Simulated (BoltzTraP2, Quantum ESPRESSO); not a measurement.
# ZnS: band edges, effective masses and transport

How do electrons and holes move in ZnS? Find the band edges, their curvature and the transport coefficients against doping.

Main program and level: Quantum ESPRESSO 7.5; DFT PBEsol, scalar-relativistic, plane waves, PseudoDojo norm-conserving pseudopotentials.

Experimental background.

“Electronic, vibrational, and thermodynamic properties of ZnS (zincblende and rocksalt structure)” (2009, arxiv:0911.5022) quotes from earlier work for ZnS, zincblende (literature value, sample not described, 19 K): band gap (direct gap E0 at Gamma) 3.85 eV [literature value at 19 K; includes electron-phonon renormalization, which the paper puts …].

The database entry behind the starting cell differs from later determinations by our own check (about 0.1 % short), so it need not match the best structure at ambient conditions.

## (1) The structure

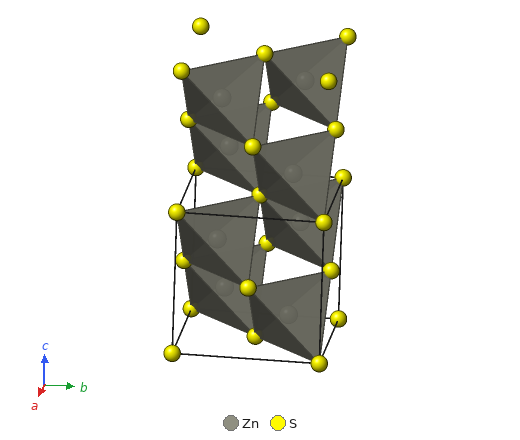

Start, viewed slightly off an axis; zinc grey, sulfur yellow. 1×1×2 cells are drawn. This picture shows the conventional cell, with its axes. Bonds to atoms that aren't drawn are left out. Some periodic images of atoms are drawn too.

As a file:

```cif
data_structure
_symmetry_space_group_name_H-M 'F-43m'
_symmetry_Int_Tables_number 216
_cell_length_a 5.4040
_cell_length_b 5.4040
_cell_length_c 5.4040
_cell_angle_alpha 90.000
_cell_angle_beta 90.000
_cell_angle_gamma 90.000
_cell_volume 157.81
loop_
_atom_site_label
_atom_site_type_symbol
_atom_site_symmetry_multiplicity
_atom_site_Wyckoff_symbol
_atom_site_fract_x
_atom_site_fract_y
_atom_site_fract_z
_atom_site_occupancy
Zn1 Zn 4 c 0.25000 0.25000 0.25000 1
S1 S 4 a 0.00000 0.00000 0.00000 1
```

## (2) A first look on a coarse mesh

A cheap first run: it tells metal from semiconductor and sets the mesh and the occupations of what follows.

probe.in reads:

```
&control
   calculation = 'scf'
   prefix = 'x'
   outdir = './tmp'
   pseudo_dir = './pseudo'
   tprnfor = .true.
   tstress = .true.
   verbosity = 'high'
/
&system
   ibrav = 0
   nat = 2
   ntyp = 2
   ecutwfc = 84.0
   occupations = 'smearing'
   smearing = 'gaussian'
   degauss = 0.01
/
&electrons
   conv_thr = 1.0d-07
   mixing_beta = 0.7
   electron_maxstep = 100
/
ATOMIC_SPECIES
 Zn     65.3800  Zn.upf
 S      32.0600  S.upf
CELL_PARAMETERS angstrom
     0.000000000    2.702000000    2.702000000
     2.702000000    0.000000000    2.702000000
     2.702000000    2.702000000    0.000000000
ATOMIC_POSITIONS crystal
 Zn     0.750000000   0.750000000   0.750000000
 S      0.000000000   0.000000000   0.000000000
K_POINTS automatic
 6 6 6 0 0 0
```

Command:

```
$ OMP_NUM_THREADS=1 mpirun -n 8 pw.x -nk 8 -in probe.in > probe.out
```

Log:

```text
Program PWSCF v.7.5

     This program is part of the open-source Quantum ESPRESSO suite
     for quantum simulation of materials; please cite
         "P. Giannozzi et al., J. Phys.:Condens. Matter 21 395502 (2009);
         "P. Giannozzi et al., J. Phys.:Condens. Matter 29 465901 (2017);
         "P. Giannozzi et al., J. Chem. Phys. 152 154105 (2020);
     in publications or presentations arising from this work. More details at

     Message from routine setup:
     using ibrav=0 with symmetry is DISCOURAGED, use correct ibrav instead

     G-vector sticks info
     --------------------
     sticks:   dense  smooth     PW     G-vecs:    dense   smooth      PW
     Sum        1201    1201    361                27581    27581    4477

     Using Slab Decomposition

     bravais-lattice index     =            0
     lattice parameter (alat)  =       7.2210  a.u.
     unit-cell volume          =     266.2457 (a.u.)^3
     number of atoms/cell      =            2
     number of atomic types    =            2
     number of electrons       =        26.00
     number of Kohn-Sham states=           17
     kinetic-energy cutoff     =      84.0000  Ry
     charge density cutoff     =     336.0000  Ry
     scf convergence threshold =      1.0E-07
     mixing beta               =       0.7000
     number of iterations used =            8  plain     mixing
     Exchange-correlation= PBESOL
                           (   1   4  10   8   0   0   0)

     celldm(1)=   7.221031  celldm(2)=   0.000000  celldm(3)=   0.000000
     celldm(4)=   0.000000  celldm(5)=   0.000000  celldm(6)=   0.000000

     crystal axes: (cart. coord. in units of alat)
               a(1) = (   0.000000   0.707107   0.707107 )
               a(2) = (   0.707107   0.000000   0.707107 )
               a(3) = (   0.707107   0.707107   0.000000 )

     reciprocal axes: (cart. coord. in units 2 pi/alat)
               b(1) = ( -0.707107  0.707107  0.707107 )
               b(2) = (  0.707107 -0.707107  0.707107 )
               b(3) = (  0.707107  0.707107 -0.707107 )

     PseudoPot. # 1 for Zn read from file:
     ./pseudo/Zn.upf
     Pseudo is Norm-conserving + core correction, Zval = 20.0
     Using radial grid of 1312 points,  6 beta functions with:
                l(1) =   0
                l(2) =   0
                l(3) =   1
                l(4) =   1
                l(5) =   2
                l(6) =   2

     PseudoPot. # 2 for S  read from file:
     ./pseudo/S.upf
     Pseudo is Norm-conserving + core correction, Zval =  6.0
     Using radial grid of 1146 points,  6 beta functions with:
                l(1) =   0
                l(2) =   0
                l(3) =   1
                l(4) =   1
                l(5) =   2
                l(6) =   2

     atomic species   valence    mass     pseudopotential
     Zn               20.00    65.38000     Zn( 1.00)
     S                 6.00    32.06000     S ( 1.00)

     24 Sym. Ops. (no inversion) found

                                    s                        frac. trans.

      isym =  1     identity

 cryst.   s( 1) = (     1          0          0      )
                  (     0          1          0      )
                  (     0          0          1      )

 cart.    s( 1) = (  1.0000000 -0.0000000  0.0000000 )
                  ( -0.0000000  1.0000000  0.0000000 )
                  ( -0.0000000  0.0000000  1.0000000 )

      isym =  2     180 deg rotation - cart. axis [0,0,1]

 cryst.   s( 2) = (     0          1         -1      )
                  (     1          0         -1      )
                  (     0          0         -1      )

 cart.    s( 2) = ( -1.0000000  0.0000000  0.0000000 )
                  (  0.0000000 -1.0000000  0.0000000 )
                  (  0.0000000 -0.0000000  1.0000000 )

      isym =  3     180 deg rotation - cart. axis [0,1,0]

 cryst.   s( 3) = (     0         -1          1      )
                  (     0         -1          0      )
                  (     1         -1          0      )

 cart.    s( 3) = ( -1.0000000 -0.0000000 -0.0000000 )
                  (  0.0000000  1.0000000 -0.0000000 )
                  (  0.0000000  0.0000000 -1.0000000 )

      isym =  4     180 deg rotation - cart. axis [1,0,0]

 cryst.   s( 4) = (    -1          0          0      )
                  (    -1          0          1      )
                  (    -1          1          0      )

 cart.    s( 4) = (  1.0000000  0.0000000 -0.0000000 )
                  ( -0.0000000 -1.0000000 -0.0000000 )
                  ( -0.0000000 -0.0000000 -1.0000000 )

      isym =  5     120 deg rotation - cart. axis [-1,-1,-1]

 cryst.   s( 5) = (     0          0          1      )
[...]
cart.    s( 5) = (  0.0000000  1.0000000 -0.0000000 )
[...]
isym =  6     120 deg rotation - cart. axis [-1,1,1]

 cryst.   s( 6) = (     1         -1          0      )
[...]
cart.    s( 6) = ( -0.0000000 -1.0000000 -0.0000000 )
[...]
isym =  7     120 deg rotation - cart. axis [1,1,-1]

 cryst.   s( 7) = (    -1          1          0      )
[...]
cart.    s( 7) = ( -0.0000000  1.0000000  0.0000000 )
[...]
isym =  8     120 deg rotation - cart. axis [1,-1,1]

 cryst.   s( 8) = (     0          0         -1      )
[...]
cart.    s( 8) = (  0.0000000 -1.0000000  0.0000000 )
[...]
isym =  9     120 deg rotation - cart. axis [1,1,1]

 cryst.   s( 9) = (     0          1          0      )
[...]
cart.    s( 9) = ( -0.0000000  0.0000000  1.0000000 )
[...]
isym = 10     120 deg rotation - cart. axis [-1,1,-1]

 cryst.   s(10) = (    -1          0          1      )
[...]
cart.    s(10) = (  0.0000000 -0.0000000  1.0000000 )
[...]
isym = 11     120 deg rotation - cart. axis [1,-1,-1]

 cryst.   s(11) = (     1          0         -1      )
[...]
cart.    s(11) = (  0.0000000  0.0000000 -1.0000000 )
[...]
isym = 12     120 deg rotation - cart. axis [-1,-1,1]

 cryst.   s(12) = (     0         -1          0      )
[...]
cart.    s(12) = ( -0.0000000 -0.0000000 -1.0000000 )
[...]
isym = 13     inv. 180 deg rotation - cart. axis [1,1,0]

 cryst.   s(13) = (     1          0         -1      )
[...]
cart.    s(13) = (  0.0000000 -1.0000000  0.0000000 )
[...]
1.0000   1.0000   1.0000   1.0000   1.0000   0.0000   0.0000   0.0000
     0.0000

          k = 0.2357 0.2357-0.2357 (  3464 PWs)   bands (ev):

  -117.3850 -71.7055 -71.7054 -71.7054  -5.2675   0.9333   0.9333   0.9951
     1.3485   1.3485   3.2724   6.5279   6.5279  10.5276  14.1321  14.1321
    14.8918

     occupation numbers
     1.0000   1.0000   1.0000   1.0000   1.0000   1.0000   1.0000   1.0000
     1.0000   1.0000   1.0000   1.0000   1.0000   0.0000   0.0000   0.0000
     0.0000

          k =-0.3536-0.3536 0.3536 (  3444 PWs)   bands (ev):

  -117.3850 -71.7056 -71.7054 -71.7054  -4.9959   0.9540   0.9540   1.3672
     1.3672   1.5394   1.8538   6.3342   6.3342  10.3987  14.0102  14.0102
    15.9001

     occupation numbers
     1.0000   1.0000   1.0000   1.0000   1.0000   1.0000   1.0000   1.0000
     1.0000   1.0000   1.0000   1.0000   1.0000   0.0000   0.0000   0.0000
     0.0000

          k = 0.2357 0.0000-0.0000 (  3479 PWs)   bands (ev):

[...]
14.5536

     occupation numbers
[...]
0.0000

          k = 0.3536 0.1179-0.1179 (  3486 PWs)   bands (ev):

[...]
15.1862

     occupation numbers
[...]
0.0000

          k =-0.2357-0.4714 0.4714 (  3455 PWs)   bands (ev):

[...]
15.4707

     occupation numbers
[...]
0.0000

          k =-0.1179-0.3536 0.3536 (  3461 PWs)   bands (ev):

[...]
15.0915

     occupation numbers
[...]
0.0000

          k = 0.0000-0.2357 0.2357 (  3475 PWs)   bands (ev):

[...]
occupation numbers
[...]
k = 0.4714 0.0000-0.0000 (  3463 PWs)   bands (ev):

[...]
occupation numbers
[...]
k =-0.1179-0.5893 0.5893 (  3448 PWs)   bands (ev):

[...]
occupation numbers
[...]
k =-0.0000-0.4714 0.4714 (  3468 PWs)   bands (ev):

[...]
occupation numbers
[...]
k =-0.7071 0.0000 0.0000 (  3442 PWs)   bands (ev):

[...]
19.0529

     occupation numbers
[...]
0.0000

          k =-0.2357-0.4714 0.7071 (  3470 PWs)   bands (ev):

[...]
16.7124

     occupation numbers
[...]
0.0000

          k =-0.1179-0.3536 0.5893 (  3460 PWs)   bands (ev):

  -117.3850 -71.7056 -71.7055 -71.7055  -4.7580   0.9690   1.0592   1.2830
     1.3262   1.6526   2.4751   4.3580   5.3032  12.4566  13.0005  14.7048
    16.5138

     occupation numbers
     1.0000   1.0000   1.0000   1.0000   1.0000   1.0000   1.0000   1.0000
     1.0000   1.0000   1.0000   1.0000   1.0000   0.0000   0.0000   0.0000
     0.0000

          k =-0.7071 0.2357 0.0000 (  3442 PWs)   bands (ev):

  -117.3850 -71.7056 -71.7055 -71.7055  -4.6735   0.9240   1.1332   1.2201
     1.3596   1.6946   2.5846   4.5432   4.5741  11.9031  12.4693  16.0786
    16.0859

     occupation numbers
     1.0000   1.0000   1.0000   1.0000   1.0000   1.0000   1.0000   1.0000
     1.0000   1.0000   1.0000   1.0000   1.0000   0.0000   0.0000   0.0000
     0.0000

     the Fermi energy is     8.4545 ev

!    total energy              =    -439.98582270 Ry
     estimated scf accuracy    <       0.00000003 Ry
     smearing contrib. (-TS)   =      -0.00000000 Ry
     internal energy E=F+TS    =    -439.98582270 Ry

     The total energy is F=E-TS. E is the sum of the following terms:
     one-electron contribution =    -358.91438587 Ry
     hartree contribution      =     184.34060304 Ry
     xc contribution           =     -50.81672707 Ry
     ewald contribution        =    -214.59531280 Ry

     convergence has been achieved in   7 iterations

     Forces acting on atoms (cartesian axes, Ry/au):

     atom    1 type  1   force =     0.00000000    0.00000000   -0.00000000
     atom    2 type  2   force =    -0.00000000   -0.00000000    0.00000000
     The non-local contrib.  to forces
     atom    1 type  1   force =    -0.00000000   -0.00000000    0.00000000
     atom    2 type  2   force =     0.00000000    0.00000000    0.00000000
     The ionic contribution  to forces
     atom    1 type  1   force =    -0.00000000    0.00000000    0.00000000
     atom    2 type  2   force =     0.00000000    0.00000000    0.00000000
     The local contribution  to forces
     atom    1 type  1   force =    -0.00000000   -0.00000000   -0.00000000
     atom    2 type  2   force =     0.00000000   -0.00000000    0.00000000
     The core correction contribution to forces
     atom    1 type  1   force =    -0.00000000   -0.00000000   -0.00000000
     atom    2 type  2   force =     0.00000000    0.00000000    0.00000000
     The Hubbard contrib.    to forces
     atom    1 type  1   force =     0.00000000    0.00000000    0.00000000
     atom    2 type  2   force =     0.00000000    0.00000000    0.00000000
     The SCF correction term to forces
     atom    1 type  1   force =    -0.00000000   -0.00000000    0.00000000
     atom    2 type  2   force =    -0.00000000    0.00000000   -0.00000000

     Total force =     0.000000     Total SCF correction =     0.000000

     Computing stress (Cartesian axis) and pressure

          total   stress  (Ry/bohr**3)                   (kbar)     P=      -18.95
  -0.00012884  -0.00000000   0.00000000          -18.95       -0.00        0.00
  -0.00000000  -0.00012884  -0.00000000           -0.00      -18.95       -0.00
   0.00000000  -0.00000000  -0.00012884            0.00       -0.00      -18.95

     kinetic stress (kbar)  70863.91      0.00     -0.00
                                0.00  70863.91     -0.00
                               -0.00     -0.00  70863.91

     local   stress (kbar) -23014.92     -0.00     -0.00
                               -0.00 -23014.92     -0.00
                               -0.00     -0.00 -23014.92

     nonloc. stress (kbar) -33842.89     -0.00     -0.00
                               -0.00 -33842.89      0.00
                               -0.00      0.00 -33842.89

     hartree stress (kbar)  33950.39      0.00      0.00
                                0.00  33950.39     -0.00
                                0.00     -0.00  33950.39

     exc-cor stress (kbar)  -3258.35      0.00     -0.00
                                0.00  -3258.35     -0.00
                               -0.00     -0.00  -3258.35

     corecor stress (kbar)  -5194.63     -0.00     -0.00
                               -0.00  -5194.63     -0.00
                               -0.00     -0.00  -5194.63

     ewald   stress (kbar) -39522.46      0.00      0.00
                                0.00 -39522.46      0.00
                                0.00      0.00 -39522.46

     hubbard stress (kbar)      0.00      0.00      0.00
                                0.00      0.00      0.00
                                0.00      0.00      0.00

     DFT-D   stress (kbar)      0.00      0.00      0.00
[...]
XDM     stress (kbar)      0.00      0.00      0.00
[...]
dft-nl  stress (kbar)      0.00      0.00      0.00
                                0.00      0.00      0.00
                                0.00      0.00      0.00

     TS-vdW  stress (kbar)      0.00      0.00      0.00
                                0.00      0.00      0.00
                                0.00      0.00      0.00

     MDB     stress (kbar)      0.00      0.00      0.00
                                0.00      0.00      0.00
                                0.00      0.00      0.00

     3D-RISM stress (kbar)      0.00      0.00      0.00
                                0.00      0.00      0.00
                                0.00      0.00      0.00

     Writing all to output data dir ./tmp/x.save/ :
     XML data file, charge density, pseudopotentials, collected wavefunctions

   JOB DONE.
```

Wall time 2.9 s (8 MPI ranks of Arm Neoverse V2, shared host); peak memory 0.08 GiB.

Numbers from this step:

```yaml
free_energy: -5986.3121 eV
energy_per_atom: -2993.1560 eV
volume_per_atom: 19.73 Å³
pressure: -1.895 GPa
gap_on_the_ground_state_mesh: 1.975 eV
```

The cell starts stretched (-1.9 GPa), and the mesh shows a gap of 1.97 eV.

(Continued in part 2 of 4.)

[Launcher and loader lines and one remark on files are left out of these logs.]

[Logs are printed without paths, hosts, clocks, repeated set-up lines and the standing remarks that a program may print on its own settings, such as how far it seeks lower states.]

[Hosts, paths, dates, database ids (printed as entryN), source tags and the programs' standing remarks are cut or masked in the printed files.]
